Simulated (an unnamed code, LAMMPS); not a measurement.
# Glassy 40SiO2-28Al2O3-16Li2O-16SrO (mol %) (85 atoms): geometry optimisation

Wanted: the relaxed structure of glassy 40SiO2-28Al2O3-16Li2O-16SrO (mol %) (85 atoms) and its electronic structure.

Method: Kohn-Sham DFT, PBE, PAW (set soft_2), plane waves, in the unnamed code.

### Step 1. Starting point

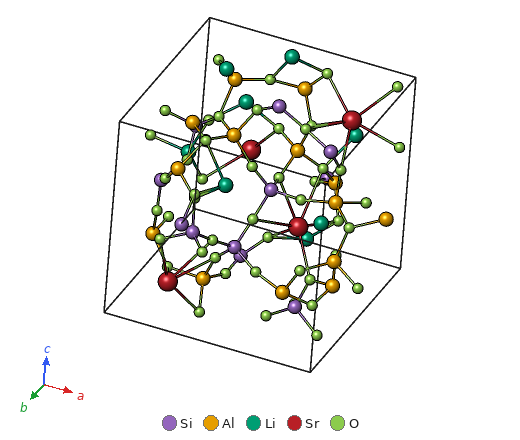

Start, viewed from a free direction; silicon purple, aluminium orange, lithium teal, strontium red, oxygen green. Bonds to atoms that aren't drawn are left out. Some periodic images of atoms are drawn too.

The cell holds 85 atoms: 10 Si, 14 Al, 8 Li, 4 Sr and 49 O. Its edges and angles: a = 10.514 Å, b = 10.514 Å, c = 10.514 Å, α = 90.0°, β = 90.0°, γ = 90.0°. 85 atoms (10 Si, 14 Al, 8 Li, 4 Sr, 49 O) placed at random at 2.64 g/cm³, melted at 4000 K for 10 ps at fixed volume with the Morse and Coulomb pair potential with partial charges (Pedone, Malavasi, Menziani, Cormack and Segre, J. Phys. Chem. B 110, 11780 (2006)). Quenched from 4000 K to 300 K at 6 K/ps and fixed volume, held 5 ps, then minimised at fixed cell.

Before any run, some limits are plain. The quench rate of 6 K/ps far exceeds what a furnace or splat quench reaches, so expect more defects and frozen-in strain than in a real sample. The starting topology of bonds comes from the classical model. Only the Γ point is sampled, in a cell whose shortest periodic width is 11 Å.

### Step 2. The classical run that made the cell

A classical potential makes the cell.

This step: classical MD, Morse and Coulomb pair potential with partial charges (Pedone, Malavasi, Menziani, Cormack and Segre, J. Phys. Chem. B 110, 11780 (2006)) (LAMMPS 22 Jul 2025 - Update 4).

The input, in.lmp:

```
# melt-quench of Si10Al14Li8Sr4O49
units metal
atom_style charge
boundary p p p
region box block 0 10.5141 0 10.5141 0 10.5141
create_box 5 box
mass 1 28.0850   # Si
mass 2 26.9815   # Al
mass 3 6.9400   # Li
mass 4 87.6200   # Sr
mass 5 15.9990   # O
create_atoms 1 random 10 433863 NULL overlap 1.5 maxtry 2000
create_atoms 2 random 14 433870 NULL overlap 1.5 maxtry 2000
create_atoms 3 random 8 433877 NULL overlap 1.5 maxtry 2000
create_atoms 4 random 4 433884 NULL overlap 1.5 maxtry 2000
create_atoms 5 random 49 433891 NULL overlap 1.5 maxtry 2000
pair_style hybrid/overlay pedone 5.5 coul/long 8.0
pair_coeff * * coul/long
pair_coeff 1 5 pedone 0.340554 2.006700 2.100000 1   # Si-O
pair_coeff 2 5 pedone 0.361581 1.900442 2.164818 0.9   # Al-O
pair_coeff 3 5 pedone 0.001114 3.429506 2.681360 1   # Li-O
pair_coeff 4 5 pedone 0.019623 1.886000 3.328330 3   # Sr-O
pair_coeff 5 5 pedone 0.042395 1.379316 3.618701 22   # O-O
set type 1 charge 2.4
set type 2 charge 1.8
set type 3 charge 0.6
set type 4 charge 1.2
set type 5 charge -1.2
kspace_style pppm 1.0e-4
neigh_modify delay 0 every 1 check yes
thermo_style custom step time temp pe press density
thermo_modify norm yes
timestep 0.002
thermo 100
# [... 18 lines left out ...]
thermo 1250
fix md all nvt temp 300 300 0.2
run 2500 post no
unfix md
thermo 100
min_style cg
minimize 0 1e-3 2000 20000
write_dump all custom glass.dump id type xs ys zs modify sort id
```

The run is started by

```console
$ lmp -in in.lmp -log none -nocite
```

Numbers of over 12 decimals in the logs are rounded to 6 here.

The program printed:

```text
LAMMPS (22 Jul 2025 - Update 4)
Created orthogonal box = (0 0 0) to (10.5141 10.5141 10.5141)
Created 10 atoms
Created 14 atoms
Created 8 atoms
Created 4 atoms
Created 49 atoms
PPPM initialization ...
  G vector (1/distance) = 0.38570442
  grid = 12 12 12
  estimated relative force accuracy = 4.2439955e-05
   Step          Time           Temp          PotEng         Press         Density
         0   0              0             -3.8012128      494021.87      2.6409615
        69   0.138          0             -12.837757     -38425.226      2.6409615
Minimization stats:
  Stopping criterion = energy tolerance
  Energy initial, next-to-last, final =
     -3.80121282414784  -12.8366061856811  -12.8377571083649
  Force two-norm initial, final = 240.37356 2.0394043
  Iterations, force evaluations = 69 82
   Step          Time           Temp          PotEng         Press         Density
         0   0              4000          -12.837757      1487.0691      2.6409615
       500   1              1793.3655     -12.683508     -33904.285      2.6409615
      1000   2              1792.0299     -12.734724     -17313.453      2.6409615
[... 3 lines left out ...]
      2499   4.998          4478.6515     -12.394912      63967.439      2.6409615
      3332   6.664          3791.1612     -12.286201      49672.191      2.6409615
      4165   8.33           3864.3359     -12.360944      42745.245      2.6409615
      4998   9.996          4119.2833     -12.302206      35239.336      2.6409615
      5831   11.662         3535.8382     -12.404173      35033.403      2.6409615
[... 1 line left out ...]
   Step          Time           Temp          PotEng         Press         Density
[... 12 lines left out ...]
   Step          Time           Temp          PotEng         Press         Density
[... 2 lines left out ...]
    316250   632.5          284.29649     -13.020773     -41913.943      2.6409615
    316833   633.666        344.85538     -13.031174     -25042.752      2.6409615
   Step          Time           Temp          PotEng         Press         Density
    316833   633.666        344.85538     -13.031174     -25042.752      2.6409615
    316844   633.688        344.85538     -13.06472      -30456.173      2.6409615
Minimization stats:
  Stopping criterion = linesearch alpha is zero
  Energy initial, next-to-last, final =
     -13.0311737716451   -13.064719765428   -13.064719765428
  Force two-norm initial, final = 11.276974 0.66719824
  Iterations, force evaluations = 11 57
```

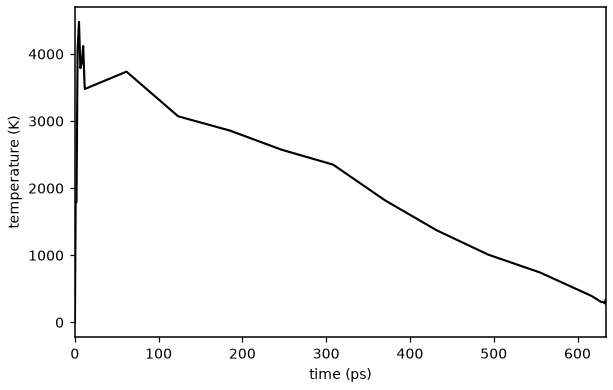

Temperature, plotted against time.

### Step 3. Single point at the start

The forces at the start show how far the geometry lies from a minimum of this functional.

The input, input.yaml:

```yaml
crystal:
  lattice:
    - [10.5141, 0.0, 0.0]
    - [0.0, 10.5141, 0.0]
    - [0.0, 0.0, 10.5141]
  atoms:
    - { symbol: Si, position: [0.01023, 0.16602, 0.01133] }
    - { symbol: Si, position: [0.44158, 0.60963, 0.26874] }
    - { symbol: Si, position: [0.37954, 0.04164, 0.67663] }
    - { symbol: Si, position: [0.52698, 0.43947, 0.50261] }
    - { symbol: Si, position: [0.19658, 0.56935, 0.80602] }
    - { symbol: Si, position: [0.83696, 0.83209, 0.20058] }
    - { symbol: Si, position: [0.96303, 0.88795, 0.94376] }
    - { symbol: Si, position: [0.62581, 0.00223, 0.4949] }
    - { symbol: Si, position: [0.09431, 0.67671, 0.54757] }
    - { symbol: Si, position: [0.18046, 0.46265, 0.18476] }
    - { symbol: Al, position: [0.05745, 0.38773, 0.43808] }
    - { symbol: Al, position: [0.94737, 0.08723, 0.2891] }
    - { symbol: Al, position: [0.76875, 0.25943, 0.41342] }
    - { symbol: Al, position: [0.2835, 0.32005, 0.64709] }
    - { symbol: Al, position: [0.42613, 0.92236, 0.26913] }
    - { symbol: Al, position: [0.26082, 0.30243, 0.92297] }
    - { symbol: Al, position: [0.58039, 0.26107, 0.95106] }
    - { symbol: Al, position: [0.18302, 0.95361, 0.44618] }
    - { symbol: Al, position: [0.65333, 0.52411, 0.05168] }
    - { symbol: Al, position: [0.65481, 0.48286, 0.77164] }
    - { symbol: Al, position: [0.02538, 0.17072, 0.55253] }
    - { symbol: Al, position: [0.80661, 0.31776, 0.1486] }
    - { symbol: Al, position: [0.90616, 0.57069, 0.19006] }
    - { symbol: Al, position: [0.91448, 0.66144, 0.78026] }
    - { symbol: Li, position: [0.26928, 0.82216, 0.82821] }
    - { symbol: Li, position: [0.89207, 0.9003, 0.61059] }
    - { symbol: Li, position: [0.19766, 0.15064, 0.26618] }
    - { symbol: Li, position: [0.61123, 0.01058, 0.12011] }
    - { symbol: Li, position: [0.41608, 0.5429, 0.98388] }
    - { symbol: Li, position: [0.9148, 0.45959, 0.92044] }
    - { symbol: Li, position: [0.42789, 0.05914, 0.96061] }
    - { symbol: Li, position: [0.11689, 0.04549, 0.7926] }
    - { symbol: Sr, position: [0.75556, 0.10982, 0.75801] }
    - { symbol: Sr, position: [0.56697, 0.82638, 0.93487] }
    - { symbol: Sr, position: [0.75376, 0.65563, 0.49707] }
    - { symbol: Sr, position: [0.2105, 0.79433, 0.11625] }
    - { symbol: O, position: [0.13277, 0.79628, 0.46467] }
    - { symbol: O, position: [0.41152, 0.75586, 0.28379] }
    - { symbol: O, position: [0.26631, 0.99389, 0.58277] }
    - { symbol: O, position: [0.66147, 0.3533, 0.07442] }
    - { symbol: O, position: [0.13838, 0.36344, 0.29596] }
    - { symbol: O, position: [0.96479, 0.71515, 0.62631] }
    - { symbol: O, position: [0.92385, 0.28809, 0.47638] }
    - { symbol: O, position: [0.91659, 0.28567, 0.02507] }
    - { symbol: O, position: [0.24423, 0.41974, 0.7871] }
    - { symbol: O, position: [0.64926, 0.32383, 0.81272] }
    - { symbol: O, position: [0.58728, 0.51074, 0.62384] }
    - { symbol: O, position: [0.87697, 0.94404, 0.29067] }
    - { symbol: O, position: [0.40136, 0.36956, 0.54749] }
    - { symbol: O, position: [0.04823, 0.57804, 0.84313] }
    - { symbol: O, position: [0.04352, 0.12123, 0.15474] }
    - { symbol: O, position: [0.51452, 0.04355, 0.60099] }
    - { symbol: O, position: [0.13212, 0.19108, 0.9243] }
    - { symbol: O, position: [0.81263, 0.55886, 0.05227] }
    - { symbol: O, position: [0.33043, 0.18098, 0.71936] }
    - { symbol: O, position: [0.70324, 0.88477, 0.55186] }
    - { symbol: O, position: [0.72588, 0.11908, 0.4936] }
    - { symbol: O, position: [0.58549, 0.55617, 0.90496] }
    - { symbol: O, position: [0.05952, 0.07867, 0.41801] }
    - { symbol: O, position: [0.81638, 0.19316, 0.25999] }
    - { symbol: O, position: [0.93274, 0.04154, 0.95275] }
    - { symbol: O, position: [0.49366, 0.54778, 0.39713] }
    - { symbol: O, position: [0.3082, 0.5405, 0.22545] }
    - { symbol: O, position: [0.87474, 0.80544, 0.85374] }
    - { symbol: O, position: [0.6404, 0.35651, 0.44033] }
    - { symbol: O, position: [0.41758, 0.27696, 0.95742] }
    - { symbol: O, position: [0.39605, 0.95291, 0.79741] }
    - { symbol: O, position: [0.14151, 0.29371, 0.56513] }
    - { symbol: O, position: [0.61898, 0.10365, 0.95719] }
    - { symbol: O, position: [0.06216, 0.54574, 0.47507] }
    - { symbol: O, position: [0.27477, 0.97933, 0.31485] }
    - { symbol: O, position: [0.54168, 0.58378, 0.15546] }
    - { symbol: O, position: [0.10591, 0.88121, 0.89766] }
    - { symbol: O, position: [0.71171, 0.85237, 0.12566] }
    - { symbol: O, position: [0.06809, 0.56558, 0.17008] }
    - { symbol: O, position: [0.19513, 0.63718, 0.66313] }
    - { symbol: O, position: [0.5519, 0.97752, 0.3647] }
    - { symbol: O, position: [0.28354, 0.64334, 0.90225] }
    - { symbol: O, position: [0.84659, 0.69892, 0.27333] }
    - { symbol: O, position: [0.80601, 0.5454, 0.75911] }
    - { symbol: O, position: [0.97771, 0.07349, 0.6666] }
    - { symbol: O, position: [0.43017, 0.94513, 0.10743] }
    - { symbol: O, position: [0.95291, 0.83259, 0.08805] }
    - { symbol: O, position: [0.20748, 0.3954, 0.05287] }
    - { symbol: O, position: [0.8563, 0.43074, 0.25808] }
kpoints:
  mp_grid: { grid: [1, 1, 1] }
hamiltonian:
  xc: pbe
scf:
  occupations: { method: fixed }
output:
  forces: true
  stress: true
  populations: true
  dos:
    method: { smearing: { sigma: 0.08 } }
    de: 0.1
    projected: { site_lists: { Al: [Al], Li: [Li], O: [O], Si: [Si], Sr: [Sr] } }
  eigenvalues: true
```

The run is started by

```console
$ dft run input.yaml --threads 4 --pin off --max-ram 8192MiB --backend cpu --events-out ev --progress --plain --runs-dir out
```

The program printed:

```text
Engine: dft, aarch64-unknown-linux-gnu
Pseudopotentials: kind: paw
Pseudopotential: Si, paw, valence charge 4, recommended cutoff 420 eV (normal), Si.paw
Pseudopotential: Al, paw, valence charge 3, recommended cutoff 420 eV (normal), Al.paw
Pseudopotential: Li, paw, valence charge 3, recommended cutoff 420 eV (normal), Li.paw
Pseudopotential: Sr, paw, valence charge 10, recommended cutoff 420 eV (normal), Sr.paw
Pseudopotential: O, paw, valence charge 6, recommended cutoff 420 eV (normal), O.paw
[... 5 lines on functional and potentials left out ...]
Crystal: 85 atoms, lattice volume = 1162.295 Å³
Basis set: ecut = 420 eV, 22743 PW (Γ), exchange–correlation on 144×144×144 points (8 copies of the dense FFT grid, shifted against one another)
Bands: 305, of which v1, the nominal top of the filled ones, is band 220 counted from 1 (219 counted from 0)
Symmetry: 1 space group operations
Space group: P1 (ITA 1), of the structure as read, at distance tolerance 1.1e-4 Å
k-points: 1
[... 11 lines on functional and potentials left out ...]
Initial density: superposition of atomic densities (neutral atoms: chi_scale 0, normalization atom), corrected by the library's trained network
Initial wavefunctions: pseudopotential atomic-orbital guess
Functional: x = pbe(κ = 0.804, μ = 0.219515), c = pbe(β = 0.066725)
SCF iter   1: F=—  HF=-57612.118032 eV  |F-HF|=—  |Δ(HF+E_count)|=         —  Δρ=1.88e-3  dr2=5.37e-2  ethr=1.77e-3  ⟨swp⟩=5.0  Hψ=1171  notcnv=0  defer=82
preconditioner: auto → Resta (q_TF=auto, 2.320 Å⁻¹)  ε∞=3.1  [insulator: Δε(μ)=3.671 eV  Ē_g=15.351 eV  n_scr=250 (ndim 8)  ℏωp=22.2 eV  f_vac=0.130  ε∞_Penn≈3.1]
SCF iter   2: F=—  HF=-57612.128258 eV  |F-HF|=—  |Δ(HF+E_count)|=   1.02e-2  Δρ=1.04e-3  dr2=1.33e-2  ethr=1.22e-5  ⟨swp⟩=3.0  Hψ=500  notcnv=0  defer=83
SCF iter   3: F=—  HF=-57612.129916 eV  |F-HF|=—  |Δ(HF+E_count)|=   1.66e-3  Δρ=4.48e-4  dr2=4.12e-3  ethr=3.02e-6  ⟨swp⟩=3.0  Hψ=374  notcnv=0  defer=83
SCF iter   4: F=—  HF=-57612.130123 eV  |F-HF|=—  |Δ(HF+E_count)|=   2.07e-4  Δρ=1.41e-4  dr2=2.83e-4  ethr=9.37e-7  ⟨swp⟩=3.0  Hψ=384  notcnv=0  defer=83
SCF iter   5: F=—  HF=-57612.130179 eV  |F-HF|=—  |Δ(HF+E_count)|=   5.59e-5  Δρ=1.13e-4  dr2=1.30e-4  ethr=6.44e-8  ⟨swp⟩=2.0  Hψ=432  notcnv=0  defer=83
SCF iter   6: F=—  HF=-57612.130136 eV  |F-HF|=—  |Δ(HF+E_count)|=   4.31e-5  Δρ=2.61e-5  dr2=8.51e-6  ethr=2.96e-8  ⟨swp⟩=2.0  Hψ=432  notcnv=0  defer=83
SCF iter   7: F=—  HF=-57612.131849 eV  |F-HF|=—  |Δ(HF+E_count)|=   1.71e-3  Δρ=1.19e-5  dr2=1.56e-6  ethr=1.93e-9  ⟨swp⟩=2.0  Hψ=525  notcnv=0  defer=83
SCF iter   8: F=—  HF=-57612.131850 eV  |F-HF|=—  |Δ(HF+E_count)|=   8.86e-7  Δρ=8.06e-6  dr2=6.35e-7  ethr=3.54e-10  ⟨swp⟩=2.0  Hψ=432  notcnv=0  defer=83
SCF iter   9: F=-57612.131850 eV  HF=-57612.131850 eV  |F-HF|=7.21e-9  |Δ(HF+E_count)|=   8.01e-9  Δρ=1.74e-6  dr2=3.30e-8  ethr=2.27e-11  ⟨swp⟩=18.0  Hψ=2344  notcnv=0
SCF 1 converged in 9 iterations: F = -57612.131850 eV  dr2 = 3.30e-8
  greatest PAW one-centre occupation: 1.000 electrons in one spin orbital (limit 2), on the Li atom at site 27 (counted from 0), in its partial waves of l = 0
SCF converged after 9 iterations
Free energy (F): -57612.131850 eV
Harris-Foulkes:  -57612.131850 eV  (|F-HF|=7.21e-9)
Internal energy: -57612.131850 eV  (E = F + TS)
E sigma→0 (E₀):  -57612.131850 eV
Fermi energy:    3.293874 eV
--- Per-component energies (eV) ---
  E_band       = -2496.805077
  E_kinetic    = 10702.586174
  E_local      = -29208.446439  (includes V_loc(G=0)·N_el)
  E_nonlocal   = 3282.707489
  E_hartree    = 10590.915005
  E_xc         = -5558.145433
  E_vxc        = -6316.106961  (∫ρ·V_xc dr)
  E_paw        = -30407.495911  (= ΣΔE_a)
  E_vpaw       = -2139.496672  (= ΣTr[D̂ρ^β])
  E_aug_tail   = 0.124653  (compensation charges beyond the density's cutoff)
  E_ewald      = -17014.377388
  E_smearing   = -0.000000  (= −TS)
  E_closure    = 0.000000  (closes the sum)
  Σ components = -57612.131850   (vs F -57612.131850, Δ=0.00e0)
--- Forces (eV/Å), atoms counted from 1 ---
  atom   1  Si    -0.42112588    -0.59287021     1.05860451
  atom   2  Si    -0.24313516    -0.82511720    -0.51489835
  atom   3  Si    -0.02837611    -0.16498539    -1.63085370
  atom   4  Si     0.14758172    -0.75601926     0.00308872
  atom   5  Si    -1.44424805     0.47740835    -1.55663578
  atom   6  Si     0.68817260     0.46359409    -1.47197025
  atom   7  Si     0.75878516     0.44175318     1.26441693
  atom   8  Si    -1.00316197     0.20538178     0.20135733
  atom   9  Si     0.16732660    -1.05865682     1.40646255
  atom  10  Si    -0.37956076    -0.28603102     0.39185221
  atom  11  Al     0.37382443     0.37897565     0.05407691
  atom  12  Al    -0.36189011     0.25774436    -1.08045489
  atom  13  Al    -0.34375801    -0.07120251    -0.32452351
  atom  14  Al     0.36631376     0.33415445    -0.48927542
[...]
atom  84  O      0.36786988    -0.38342900    -0.92336054
  atom  85  O     -0.12822302    -0.21132833     1.47928571
  max |Σ_I F_I| component: 1.34e-4 eV/Å
--- Stress (GPa, compression-positive) ---
        2.591196       0.435343      -0.467331
        0.435349       3.764773       0.310765
       -0.467340       0.310763       3.356265
  P = ⅓ Tr σ = 3.2374 GPa (32.374 kbar)
--- Band table (eV) ---
  k-point 0: bands = ["-40.9114", "-40.7865", "-40.6814", "-40.3009", [... 289 levels ...], "13.2081", "13.2789", "13.3536", "13.3899", "13.4465", "13.4821", "13.5105", "13.5462", "13.5830", "13.6133", "13.6536", "13.6694"]
--- Löwdin populations: 85 sites ---
  site symbol       q [e]
     0     Si      2.2847
     1     Si      2.2740
     2     Si      2.3173
[...]
84      O      6.8956
  spilling = 0.011297 (of n_electrons = 440.000000)
```

The job ended after 16 s (4 threads of Arm Neoverse V1, shared host; peak memory 1.3 GiB; 59 s of CPU time).

Reading the cycles: dr2 is the Hartree energy of the density residual (eV), the measure of convergence; HF is the Harris–Foulkes estimate of the energy, which meets the free energy F at convergence.

Numbers from this run:

| Item | Value |
| --- | --- |
| free energy | -57612.1318 eV |
| free energy per atom | -677.7898 eV/atom |
| SCF cycles | 9 |
| pressure | 3.237 GPa |
| r.m.s. force component | 0.7676 eV/Å |
| longest force | 3.342 eV/Å |
| Fermi energy | 3.294 eV |
| gap (highest filled to lowest empty level) | 3.693 eV |
| spilling of the projection | 0.0113 |

The r.m.s. force component of 0.77 eV/Å and the pressure of 3.2 GPa set the starting point.

Neighbours are counted within 2.27 Å (O-Al), 2.08 Å (O-Si), 2.48 Å (O-Li), 3.27 Å (O-Sr).

Length of the force by element and coordination:

```tsv
element	coordination	atoms	mean length of the force (eV/Å)	spread	least	most
Al	all	14	0.899	0.302	0.478	1.55
Li	all	8	0.384	0.163	0.176	0.653
Li	3	5	0.442	0.170	0.236	0.653
Li	4	3	0.287	0.0857	0.176	0.385
O	all	49	1.39	0.640	0.360	3.34
O	2	12	1.16	0.523	0.360	2.38
O	3	25	1.27	0.58	0.385	3.34
O	4	10	1.86	0.693	0.407	2.67
O	5	2	1.81	0.101	1.71	1.91
Si	all	10	1.35	0.468	0.616	2.18
Sr	all	4	0.612	0.217	0.236	0.754
Sr	5	1	0.754	0	0.754	0.754
Sr	6	1	0.236	0	0.236	0.236
Sr	7	1	0.735	0	0.735	0.735
Sr	8	1	0.724	0	0.724	0.724
```

(Continued in part 2 of 3.)

[Logs are printed without paths, hosts, clocks, repeated set-up lines and the standing remarks that a program may print on its own settings, such as how far it seeks lower states.]

[Hosts, paths, dates, database ids (printed as entryN), source tags and the programs' standing remarks are cut or masked in the printed files.]
